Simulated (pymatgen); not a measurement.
# MgB₂C₂: X-ray and neutron lines compared

MgB₂C₂, orthorhombic, space group Pnnm (No. 58), a = 4.615 Å, b = 7.179 Å and c = 2.765 Å (computed by DFT). The two patterns below are simulations from the same structure, for Mo Kα₁ radiation (0.7093 Å) and neutrons of 2.52 Å (without magnetic scattering). The axis Q = 4π sin θ/λ doesn’t depend on the wavelength, so lines of the same planes stand at the same place.

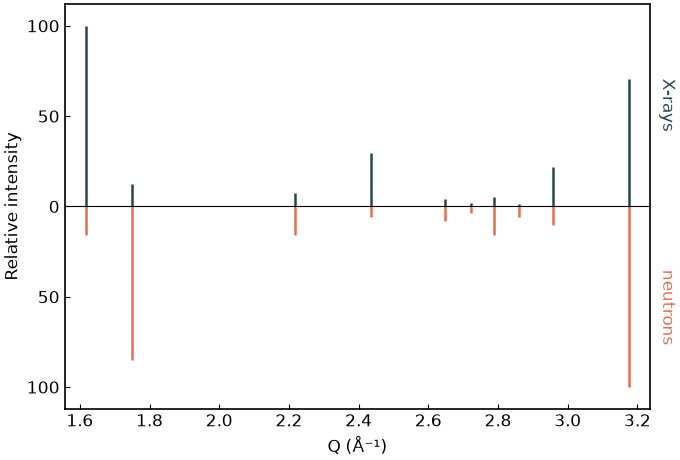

In the range that both cover, (110) (d = 3.882 Å) is the strongest line with X-rays and (121) (d = 1.979 Å) with neutrons. (020) goes from 13 % with X-rays to 85 % with neutrons. (110) goes from 100 % with X-rays to 16 % with neutrons. X-rays scatter from electrons, so Mg with 12 of them outweighs B with 5, and the atoms' scattering falls off towards high Q. Neutrons scatter from nuclei, without such a fall-off, and with scattering lengths that have nothing to do with the number of electrons: 5.4 fm for Mg, 6.6 fm for C and 5.3 fm for B. The X-ray pattern was computed with B factors of 1.7 to 2.2 Å², the neutron pattern with B factors of 0.5 to 0.6 Å². Both patterns are scaled to their strongest line in the range shown; lines under about 0.5 % are missing. The run says nothing on whether this crystal structure is the stable one.

Wall times of the underlying runs (pymatgen, MgB2C2), all on 1 thread of Arm Neoverse V2, shared host:

| run | wall time |
| --- | --- |
| X-ray powder pattern | 1.2 s |
| neutron powder pattern | 1.2 s |
